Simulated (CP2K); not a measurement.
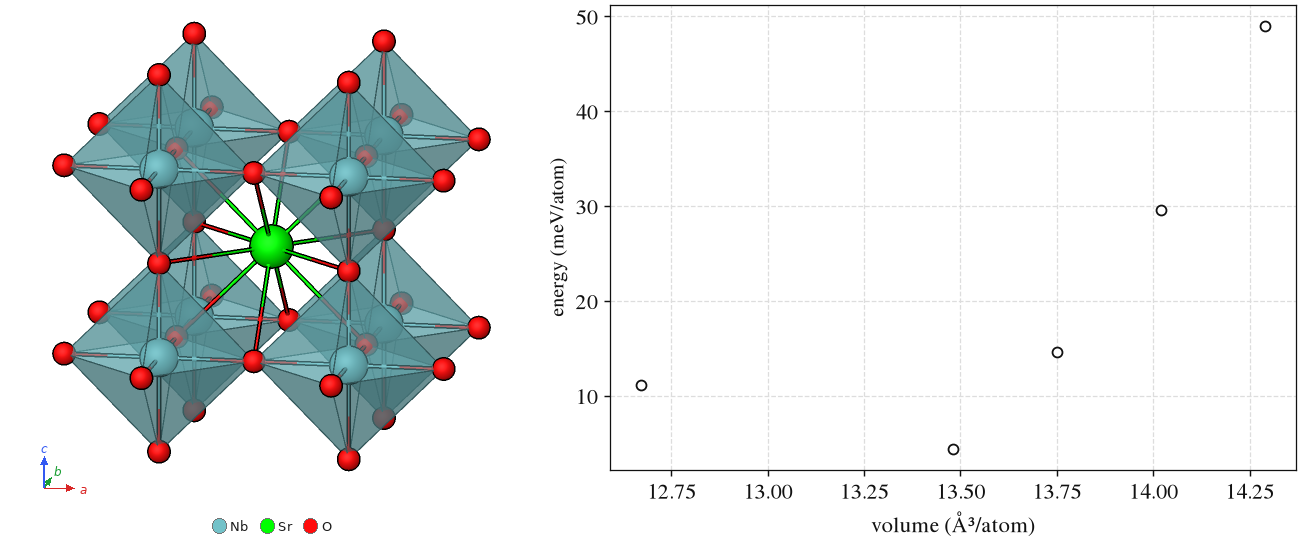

Plotted: energy against volume for SrNbO₃, space group Pm-3m (No. 221). The conventional cell is drawn beside the plot.

Cell as given: a = 4.070 Å, b = 4.070 Å, c = 4.070 Å, α = 90.00°, β = 90.00°, γ = 90.00°; 5 atoms.

Computed with CP2K 2026.2: DFT in Gaussian orbitals with a plane-wave density, no spin polarisation; energies at scaled volumes of the given cell, shape and fractions fixed, counted from the fit's minimum, third-order Birch-Murnaghan fit. Level: PBEsol.

```tsv
setting	value
k mesh	7×7×7
occupations	Fermi–Dirac
smearing width	0.05 eV
potentials	GTH PBE with UZH TZVP basis
density cutoff	8163 eV
program settings	ngrids 5, basis sets Nb TZVP-MOLOPT-PBE-GTH-q13, basis sets Sr TZVP-MOLOPT-PBE-GTH-q10, basis sets O TZVP-MOLOPT-PBE-GTH-q6, cutoff ry 600 Ry
```

The points at volume 12.94 Å³/atom and 13.21 Å³/atom are left out of the plot. What values does the calculation give there?

```json
{"volume (Å³/atom)": "12.94", "energy (meV/atom)": "2.15"}
{"volume (Å³/atom)": "13.21", "energy (meV/atom)": "0.15"}
```

The PBEsol equation of state behind this (5 atoms in its input) took 3.8 min (wall time) on 4 threads of Arm Neoverse V2. The host was shared with other jobs.
